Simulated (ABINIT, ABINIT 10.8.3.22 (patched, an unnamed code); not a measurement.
**A GW run on SrCl2 (Fm-3m) in ABINIT, with inputs changed**

Aim: change inputs of a GW run on SrCl2 (Fm-3m) and see what moves.

Calculated with ABINIT 10.8.3.22 (patched build); PBE and many-body steps on it, plane waves.

### 1. Starting point

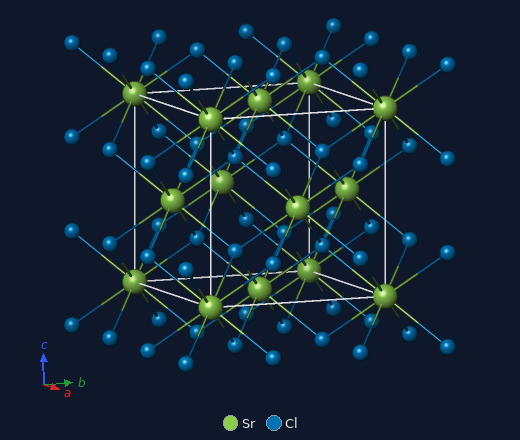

Start, viewed slightly off an axis; strontium green, chlorine blue. This picture shows the conventional cell, with its axes. Some periodic images of atoms are drawn too.

The cell and positions come from the Crystallography Open Database and are kept as given unless a step says otherwise.

### 2. Screening, 2×2×2 mesh, 68 bands, screening to 114.3 eV

This step: ABINIT 10.8.3.22 (patched build); RPA screening on PBE, plane waves, norm-conserving pseudopotentials.

The RPA dielectric matrix is built and inverted for each q.

Contents of run.abi:

```
acell 3*1.0 Angstrom
rprim 
  -0.000000000000 3.488350000000 3.488350000000
  3.488350000000 -0.000000000000 3.488350000000
  3.488350000000 3.488350000000 -0.000000000000
ntypat 2
znucl 38 17
natom 3
typat 1 2 2
xred 
  0.000000000000 0.000000000000 0.000000000000
  0.250000000000 0.250000000000 0.250000000000
  0.750000000000 0.750000000000 0.750000000000
pp_dirpath "pseudos"
pseudos "Sr.upf, Cl.upf"
ecut 28
ngkpt 2 2 2
nshiftk 1
shiftk 0 0 0
kptopt 1
chksymbreak 0
istwfk *1
occopt 1
irdwfk 1
optdriver 3
nband 68
ecuteps 4.2
inclvkb 2
awtr 1
symchi 1
indata_prefix "in"
outdata_prefix "out"
tmpdata_prefix "tmp"
```

Launch:

```bash
> abinit run.abi > log
```

The program printed:

```text
.Version 10.8.3.22 of ABINIT. v10.8.2 released Aug 2026.

 Symmetries : space group Fm -3 m (#225); Bravais cF (face-center cubic)
[... echo of the input left out ...]
== DATASET  1 ==================================================================
-   mpi_nproc: 1, omp_nthreads: -1 (-1 if OMP is not activated)

--- !DatasetInfo
iteration_state: {dtset: 1, }
dimensions: {natom: 3, nkpt: 3, mband: 68, nsppol: 1, nspinor: 1, nspden: 1, mpw: 4088, }
cutoff_energies: {ecut:  28.0, pawecutdg:  -1.0, }
electrons: {nelect:   2.40000000E+01, charge:   0.00000000E+00, occopt:   1.00000000E+00, tsmear:   1.00000000E-02, }

 SCREENING: Calculation of the susceptibility and dielectric matrices

 Based on a program developped by R.W. Godby, V. Olevano, G. Onida, and L. Reining.
 Incorporated in ABINIT by V. Olevano, G.-M. Rignanese, and M. Torrent.
.Using double precision arithmetic ; gwpc =  8

[... cell and pseudopotentials left out ...]
--------------------------------------------------------------------------------

 ==== K-mesh for the wavefunctions ====
 Number of points in the irreducible wedge :     3
[... list of points left out ...]
 Together with 48 symmetry operations and time-reversal symmetry
 yields     8 points in the full Brillouin Zone.

 ==== Q-mesh for the screening function ====
 Number of points in the irreducible wedge :     3
[... list of points left out ...]
 Together with 48 symmetry operations and time-reversal symmetry
 yields     8 points in the full Brillouin Zone.

 setmesh: FFT mesh size selected  =    32x   32x   32
          total number of points  =        32768

 vcoul_init : cutoff-mode = AUXILIARY_FUNCTION
 q-points for optical limit:   1
     1)      0.000010    0.000020    0.000030

- screening: taking advantage of time-reversal symmetry
- Maximum band index for partially occupied states nbvw = 12
- Remaining bands to be divided among processors   nbcw = 56
- Number of bands treated by each node ~56

 Number of electrons calculated from density =   24.0000; Expected =   24.0000
 average of density, n =  0.041891
 r_s =    1.7862
 omega_plasma =   19.7432 [eV]

 calculating chi0 at frequencies [eV] :
  1    0.000000E+00    0.000000E+00
  2    0.000000E+00    1.974321E+01

--------------------------------------------------------------------------------
  q-point number  1        q = ( 0.000000, 0.000000, 0.000000) [r.l.u.]
--------------------------------------------------------------------------------
[... chi0 elements left out ...]
 For q-point:  0.000010 0.000020 0.000030
  dielectric constant =   2.8636
  dielectric constant without local fields =   3.3705

  Average fulfillment of the sum rule on Im[epsilon] for q-point    1 :     60.57  [%]
[... wings left out ...]
  q-point number  2        q = ( 0.500000, 0.000000, 0.000000) [r.l.u.]
--------------------------------------------------------------------------------
[... chi0 elements left out ...]
  Average fulfillment of the sum rule on Im[epsilon] for q-point    2 :     69.26  [%]

 [... 1 further q-points ...]
```

It took 10 s on 1 MPI rank of Arm Neoverse V1, shared host; peak memory 0.2 GiB.

Numbers from this step:

```
ε∞ with local fields, on this mesh, along the program's q direction : 2.864
the same without local fields                                       : 3.370
plasma frequency                                                    : 19.74 eV
plane waves in the screening matrix                                 : 259
```

Local fields lower ε∞ by 15 %. On a Γ-centred mesh this coarse the value itself is usually too large, while a short band sum pulls it down.

### 3. Base

The self-energy is evaluated for the states that the input lists, and the levels follow from it, in one-shot runs by the linearised quasiparticle equation.

This step: G0W0 on PBE, plane waves, norm-conserving pseudopotentials.

Changes to run.abi since step 2:

```diff
@@ -24,8 +24,17 @@
 irdwfk 1
-optdriver 3
+optdriver 4
 nband 68
+gwcalctyp 0
+ecutsigx 28
+symsigma 1
+nkptgw 2
+kptgw 
+  0.5000000000 0.5000000000 0.0000000000
+  0.0000000000 0.0000000000 0.0000000000
+bdgw 
+  10 14
+  10 15
 ecuteps 4.2
-inclvkb 2
-awtr 1
-symchi 1
+irdscr 1
+ppmodel 1
 indata_prefix "in"
```

Launch:

```bash
> abinit run.abi > log
```

The program printed:

```text
.Version 10.8.3.22 of ABINIT. v10.8.2 released Aug 2026.

 Symmetries : space group Fm -3 m (#225); Bravais cF (face-center cubic)
[... echo of the input left out ...]
== DATASET  1 ==================================================================
-   mpi_nproc: 1, omp_nthreads: -1 (-1 if OMP is not activated)

--- !DatasetInfo
iteration_state: {dtset: 1, }
dimensions: {natom: 3, nkpt: 3, mband: 68, nsppol: 1, nspinor: 1, nspden: 1, mpw: 4088, }
cutoff_energies: {ecut:  28.0, pawecutdg:  -1.0, }
electrons: {nelect:   2.40000000E+01, charge:   0.00000000E+00, occopt:   1.00000000E+00, tsmear:   1.00000000E-02, }

 SIGMA: Calculation of the GW corrections

 Based on a program developped by R.W. Godby, V. Olevano, G. Onida, and L. Reining.
 Incorporated in ABINIT by V. Olevano, G.-M. Rignanese, and M. Torrent.
.Using double precision arithmetic ; gwpc =  8

[... cell and pseudopotentials left out ...]
--------------------------------------------------------------------------------

 ==== K-mesh for the wavefunctions ====
 Number of points in the irreducible wedge :     3
[... list of points left out ...]
 Together with 48 symmetry operations and time-reversal symmetry
 yields     8 points in the full Brillouin Zone.

 ==== Q-mesh for screening function ====
 Number of points in the irreducible wedge :     3
[... list of points left out ...]
 Together with 48 symmetry operations and time-reversal symmetry
 yields     8 points in the full Brillouin Zone.

 vcoul_init : cutoff-mode = AUXILIARY_FUNCTION
 q-points for optical limit:   1
     1)      0.000010    0.000020    0.000030
 setmesh: FFT mesh size selected  =    45x   45x   45
          total number of points  =        91125

 Number of electrons calculated from density =   24.0000; Expected =   24.0000
 average of density, n =  0.041891
 r_s =    1.7862
 omega_plasma =   19.7432 [eV]

 === KS Band Gaps ===
  >>>> For spin  1
   Minimum direct gap =   5.5119 [eV], located at k-point      :   0.5000  0.5000  0.0000
   Fundamental gap    =   5.3429 [eV], Top of valence bands at :   0.5000  0.5000  0.0000
                                       Bottom of conduction at :   0.0000  0.0000  0.0000
 SIGMA fundamental parameters:
 PLASMON POLE MODEL  1
 number of plane-waves for SigmaX                 4015
 number of plane-waves for SigmaC and W            259
 number of plane-waves for wavefunctions          4015
 number of bands                                    68
 number of independent spin polarizations            1
 number of spinorial components                      1
 number of k-points in IBZ                           3
 number of q-points in IBZ                           3
 number of symmetry operations                      48
 number of k-points in BZ                            8
 number of q-points in BZ                            8
 number of frequencies for dSigma/dE                 9
 frequency step for dSigma/dE [eV]                0.25
 number of omega for Sigma on real axis              0
 max omega for Sigma on real axis  [eV]           0.00
 zcut for avoiding poles [eV]                     0.10

 EPSILON^-1 parameters (SCR file):
 dimension of the eps^-1 matrix on file            259
 dimension of the eps^-1 matrix used               259
 number of plane-waves for wavefunctions          4015
 number of bands                                    68
 number of q-points in IBZ                           3
 number of frequencies                               2
 number of real frequencies                          1
 number of imag frequencies                          1

 matrix elements of self-energy operator (all in [eV])

 Perturbative Calculation

--- !SelfEnergy_ee
iteration_state: {dtset: 1, }
kpoint     : [   0.500,    0.500,    0.000, ]
spin       : 1
KS_gap     :    5.512
QP_gap     :    7.830
Delta_QP_KS:    2.318
data: !SigmaeeData |
     Band     E0 <VxcDFT>   SigX SigC(E0)      Z dSigC/dE  Sig(E)    E-E0       E
       10   1.271 -14.390 -18.136   2.509   0.812  -0.232 -15.394  -1.004   0.267
       11   1.271 -14.390 -18.136   2.509   0.812  -0.232 -15.394  -1.004   0.267
       12   1.668 -14.805 -18.519   2.521   0.811  -0.232 -15.773  -0.968   0.699
       13   7.179  -8.452  -4.054  -2.836   0.864  -0.158  -7.103   1.350   8.529
       14   8.722 -11.003  -5.545  -3.057   0.855  -0.170  -8.951   2.052  10.774

--- !SelfEnergy_ee
iteration_state: {dtset: 1, }
kpoint     : [   0.000,    0.000,    0.000, ]
spin       : 1
KS_gap     :    5.677
QP_gap     :    7.662
Delta_QP_KS:    1.985
data: !SigmaeeData |
     Band     E0 <VxcDFT>   SigX SigC(E0)      Z dSigC/dE  Sig(E)    E-E0       E
       10   1.333 -14.472 -18.305   2.556   0.812  -0.232 -15.508  -1.036   0.297
       11   1.333 -14.472 -18.305   2.556   0.812  -0.232 -15.508  -1.036   0.297
       12   1.333 -14.472 -18.305   2.556   0.812  -0.232 -15.508  -1.036   0.297
       13   7.010  -7.720  -3.616  -3.005   0.864  -0.158  -6.771   0.949   7.960
       14   7.776  -9.730  -4.691  -2.946   0.860  -0.163  -7.930   1.800   9.575
       15   7.776  -9.730  -4.691  -2.946   0.860  -0.163  -7.930   1.800   9.575

== END DATASET(S) ==============================================================
================================================================================

 -outvars: echo values of variables after computation  --------
           etotal      0.0000000000E+00
            nband          68
             nkpt           3
          spgroup         225
 [... the other variables as echoed above ...]

 Calculation completed.
```

Elapsed: 12 s, on 1 MPI rank; peak memory 0.22 GiB.

This step gave:

```yaml
g0w0_gap_on_the_points_computed: 7.261 eV
starting_gap_on_the_mesh: 5.343 eV
k_of_the_valence_top: 0.5, 0.5, 0
k_of_the_conduction_bottom: 0, 0, 0
z_at_the_valence_top: 0.811
z_at_the_conduction_bottom: 0.864
least_direct_g0w0_gap_on_the_computed_points: 7.663 eV
```

The gap on the mesh goes from 5.34 eV to 7.26 eV, a correction of +1.92 eV.

### 4. Smaller part of the screening matrix

Changes to run.abi since step 3:

```diff
@@ -36,3 +36,3 @@
   10 15
-ecuteps 4.2
+ecuteps 2.1
 irdscr 1
```

Launch:

```bash
> abinit run.abi > log
```

The program printed:

```text
.Version 10.8.3.22 of ABINIT. v10.8.2 released Aug 2026.

 Symmetries : space group Fm -3 m (#225); Bravais cF (face-center cubic)
[... echo of the input left out ...]
== DATASET  1 ==================================================================
-   mpi_nproc: 1, omp_nthreads: -1 (-1 if OMP is not activated)

--- !DatasetInfo
iteration_state: {dtset: 1, }
dimensions: {natom: 3, nkpt: 3, mband: 68, nsppol: 1, nspinor: 1, nspden: 1, mpw: 4088, }
cutoff_energies: {ecut:  28.0, pawecutdg:  -1.0, }
electrons: {nelect:   2.40000000E+01, charge:   0.00000000E+00, occopt:   1.00000000E+00, tsmear:   1.00000000E-02, }

 SIGMA: Calculation of the GW corrections

 Based on a program developped by R.W. Godby, V. Olevano, G. Onida, and L. Reining.
 Incorporated in ABINIT by V. Olevano, G.-M. Rignanese, and M. Torrent.
.Using double precision arithmetic ; gwpc =  8

[... cell and pseudopotentials left out ...]
--------------------------------------------------------------------------------

 ==== K-mesh for the wavefunctions ====
 Number of points in the irreducible wedge :     3
[... list of points left out ...]
 Together with 48 symmetry operations and time-reversal symmetry
 yields     8 points in the full Brillouin Zone.

 ==== Q-mesh for screening function ====
 Number of points in the irreducible wedge :     3
[... list of points left out ...]
 Together with 48 symmetry operations and time-reversal symmetry
 yields     8 points in the full Brillouin Zone.

 vcoul_init : cutoff-mode = AUXILIARY_FUNCTION
 q-points for optical limit:   1
     1)      0.000010    0.000020    0.000030
 setmesh: FFT mesh size selected  =    45x   45x   45
          total number of points  =        91125

 Number of electrons calculated from density =   24.0000; Expected =   24.0000
[...]
number of omega for Sigma on real axis              0
 max omega for Sigma on real axis  [eV]           0.00
 zcut for avoiding poles [eV]                     0.10

 EPSILON^-1 parameters (SCR file):
 dimension of the eps^-1 matrix on file            259
 dimension of the eps^-1 matrix used                65
 number of plane-waves for wavefunctions          4015
 number of bands                                    68
 number of q-points in IBZ                           3
 number of frequencies                               2
 number of real frequencies                          1
 number of imag frequencies                          1

 matrix elements of self-energy operator (all in [eV])

 Perturbative Calculation

--- !SelfEnergy_ee
iteration_state: {dtset: 1, }
kpoint     : [   0.500,    0.500,    0.000, ]
spin       : 1
KS_gap     :    5.512
QP_gap     :    7.746
Delta_QP_KS:    2.234
data: !SigmaeeData |
     Band     E0 <VxcDFT>   SigX SigC(E0)      Z dSigC/dE  Sig(E)    E-E0       E
       10   1.271 -14.390 -18.136   2.544   0.824  -0.213 -15.381  -0.991   0.280
       11   1.271 -14.390 -18.136   2.544   0.824  -0.213 -15.381  -0.991   0.280
       12   1.668 -14.805 -18.519   2.570   0.825  -0.213 -15.749  -0.944   0.724
[...]
--- !SelfEnergy_ee
iteration_state: {dtset: 1, }
kpoint     : [   0.000,    0.000,    0.000, ]
spin       : 1
KS_gap     :    5.677
QP_gap     :    7.601
Delta_QP_KS:    1.924
data: !SigmaeeData |
     Band     E0 <VxcDFT>   SigX SigC(E0)      Z dSigC/dE  Sig(E)    E-E0       E
[...]
14   7.776  -9.730  -4.691  -3.054   0.862  -0.161  -8.019   1.710   9.486
       15   7.776  -9.730  -4.691  -3.054   0.862  -0.161  -8.019   1.710   9.486

== END DATASET(S) ==============================================================
================================================================================

 -outvars: echo values of variables after computation  --------
           etotal      0.0000000000E+00
            nband          68
             nkpt           3
          spgroup         225
 [... the other variables as echoed above ...]

 Calculation completed.
```

Run time: 3.9 s. Hardware: 1 MPI rank; peak memory 0.19 GiB.

This step gave:

| Quantity | Value |
| --- | --- |
| G0W0 gap on the points computed | 7.191 eV |
| starting gap on the mesh | 5.343 eV |
| k of the valence top | 0.5, 0.5, 0 |
| k of the conduction bottom | 0, 0, 0 |
| Z at the valence top | 0.825 |
| Z at the conduction bottom | 0.867 |
| least direct G0W0 gap on the computed points | 7.601 eV |

### 5. Another k mesh than the file's

Changes to run.abi since step 4:

```diff
@@ -16,3 +16,3 @@
 ecut 28
-ngkpt 2 2 2
+ngkpt 3 3 3
 nshiftk 1
@@ -36,3 +36,3 @@
   10 15
-ecuteps 2.1
+ecuteps 4.2
 irdscr 1
```

Launch:

```bash
> abinit run.abi > log
```

The program printed:

```text
.Version 10.8.3.22 of ABINIT. v10.8.2 released Aug 2026.

 Symmetries : space group Fm -3 m (#225); Bravais cF (face-center cubic)
================================================================================
 Values of the parameters that define the memory need of the present run
     intxc =       0    ionmov =       0      iscf =       7    lmnmax =       6
     lnmax =       6     mgfft =      48  mpssoang =       3    mqgrid =    3001
     natom =       3  nloc_mem =       1    nspden =       1   nspinor =       1
    nsppol =       1      nsym =      48    n1xccc =    2501    ntypat =       2
    occopt =       1   xclevel =       2
-    mband =          68        mffmem =           1         mkmem =           4
       mpw =        4087          nfft =      110592          nkpt =           4
================================================================================
  Rough estimation (10% accuracy) of disk space for files :
================================================================================

--------------------------------------------------------------------------------
------------- Echo of variables that govern the present computation ------------
--------------------------------------------------------------------------------
 -outvars: echo values of preprocessed input variables --------
            acell      1.8897261259E+00  1.8897261259E+00  1.8897261259E+00 Bohr

             bdgw          10      14      10      15
      chksymbreak           0
             ecut      2.80000000E+01 Hartree
          ecuteps      4.20000000E+00 Hartree
         ecutsigx      2.80000000E+01 Hartree
          ecutwfn      2.80000000E+01 Hartree
-          fftalg         112
           irdscr           1
           irdwfk           1

[...]
SIGMA: Calculation of the GW corrections

 Based on a program developped by R.W. Godby, V. Olevano, G. Onida, and L. Reining.
 Incorporated in ABINIT by V. Olevano, G.-M. Rignanese, and M. Torrent.
.Using double precision arithmetic ; gwpc =  8

 Real(R)+Recip(G) space primitive vectors, cartesian coordinates (Bohr,Bohr^-1):
 R(1)=  0.0000000  6.5920261  6.5920261  G(1)= -0.0758492  0.0758492  0.0758492
 R(2)=  6.5920261  0.0000000  6.5920261  G(2)=  0.0758492 -0.0758492  0.0758492
 R(3)=  6.5920261  6.5920261  0.0000000  G(3)=  0.0758492  0.0758492 -0.0758492
 Unit cell volume ucvol=  5.7291047E+02 bohr^3
 Angles (23,13,12)=  6.00000000E+01  6.00000000E+01  6.00000000E+01 degrees

--- Pseudopotential description ------------------------------------------------
- Sr Generated using ONCVPSP code by D. R. Hamann
- 38.00000  10.00000  171031                  znucl, zion, pspdat
12 -101130 2 -1 1834                          pspcod,pspxc,lmax,lloc,mmax
     nproj     2     2     2
  pspatm : epsatm=   12.84204793
         --- l  ekb(1:nproj) -->
[...]
pspatm: atomic psp has been read  and splines computed

- Cl Generated using ONCVPSP code by D. R. Hamann
- 17.00000   7.00000  171031                  znucl, zion, pspdat
12 -101130 2 -1 1028                          pspcod,pspxc,lmax,lloc,mmax
     nproj     2     2     2
  pspatm : epsatm=    9.12776517
         --- l  ekb(1:nproj) -->
[...]
1    3.821713    1.107519
             2   -2.938609   -0.805455
 pspatm: atomic psp has been read  and splines computed

   7.46341878E+02                                ecore*ucvol(ha*bohr**3)
--------------------------------------------------------------------------------

--- !ERROR
message: |
    Cannot continue, basic dimensions/parameters reported in the header do not agree with input file.
    Check consistency between the content of the WFK external file and the input file.

--- from the log ---
Cannot continue, basic dimensions/parameters reported in the header do not agree with input file.
    Check consistency between the content of the WFK external file and the input file.
```

Run time: 1.4 s. Hardware: 1 MPI rank; peak memory 0.05 GiB.

The run stopped with an error after 1.4 s.

The program's words: Cannot continue, basic dimensions/parameters reported in the header do not agree with input file. Check consistency between the content of the WFK external file and the input file.

The fault put into this input: another k mesh than the file's.

### 6. Side by side

Times are wall times on 1 MPI rank of Arm Neoverse V1, shared host, good to a factor of about two. A run's time includes the screening step that it read.

| run | mesh | bands | screening cutoff (eV) | DFT gap (eV) | gap on the mesh (eV) | direct (eV) | ε∞ used | time |
| --- | --- | --- | --- | --- | --- | --- | --- | --- |
| base | 2×2×2 | 68 | 114.3 | 5.343 | 7.261 | 7.663 | 2.86 | 22 s |
| smaller part of the screening matrix | 2×2×2 | 68 | 57.1 | 5.343 | 7.191 | 7.601 | 2.86 | 14 s |

### 7. What came out

```json
{
  "base": "7.261 eV",
  "smaller part of the screening matrix": "7.191 eV",
  "known limits": "not at the basis limit; no spin-orbit coupling; coarse k mesh"
}
```

What this shows: Smaller part of the screening matrix: −0.070 eV against base (keys changed: ecuteps). Bands and cutoff are finite, so the gap is not at the basis limit. The miss can reach some tenths of an eV and take either sign; the mesh is an error of its own. In the G0W0 runs levels were corrected at 2 k points alone, so a gap called «on the mesh» is the least over those, and an edge elsewhere would be missed. The 2×2×2 mesh is coarse for this cell, which bears on the long-range parts of exchange and screening. The many-body steps are scalar-relativistic: spin-orbit coupling is not in them.

[Paths, hosts, dates, memory and timing lines, banners, echoed tables and standing remarks are left out of the program output.]

[Logs are printed without paths, hosts, clocks, repeated set-up lines and the standing remarks that a program may print on its own settings, such as how far it seeks lower states.]

[Runs of the session that timed out or met a known fault of the program may be left out.]

[Hosts, paths, dates, database ids (printed as entryN), source tags and the programs' standing remarks are cut or masked in the printed files.]

[G0W0 gaps are taken among the corrected bands and points alone; a level outside them can change the order at an edge.]

[Where the unnamed code stands beside ABINIT at settings called matched, ABINIT's density can come from a denser mesh and the files from another edition; pairs whose starting gaps differed by over 0.03 eV were left out, so agreement reads better than it is.]
